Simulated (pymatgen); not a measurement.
# What a change of the lattice constants does to the lines of CaMg₂Ni₉

CaMg₂Ni₉ in the trigonal space group R3̄m, a = 4.852 Å and c = 23.554 Å (computed by DFT). Kinematic patterns for Cu Kα₁ radiation (1.5406 Å), computed for this cell and for copies with all axes scaled by −2.0 % and +0.5 %.

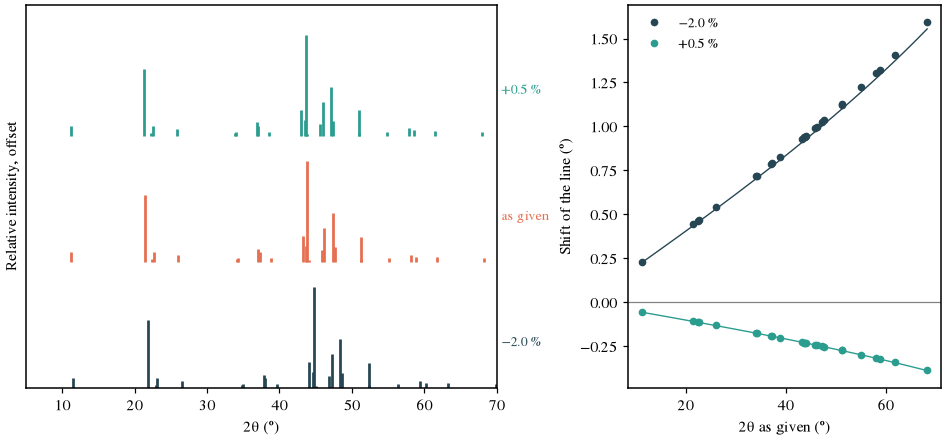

When every axis shrinks by 2.0 %, (003) at 11.26° moves by 0.23° and (0 2 13) at 68.30° by 1.59°. Differentiating Bragg's law gives Δ(2θ) = −2 tan θ · Δd/d (the curves on the right), so the same strain shifts lines at high angles most. That's why lattice constants are best taken from them. The run says nothing on whether this crystal structure is the stable one.

Wall times of the underlying runs (pymatgen, X-ray powder pattern, CaMg2Ni9): 3 runs, 1.3 s each, on 1 thread of Arm Neoverse V2, shared host.
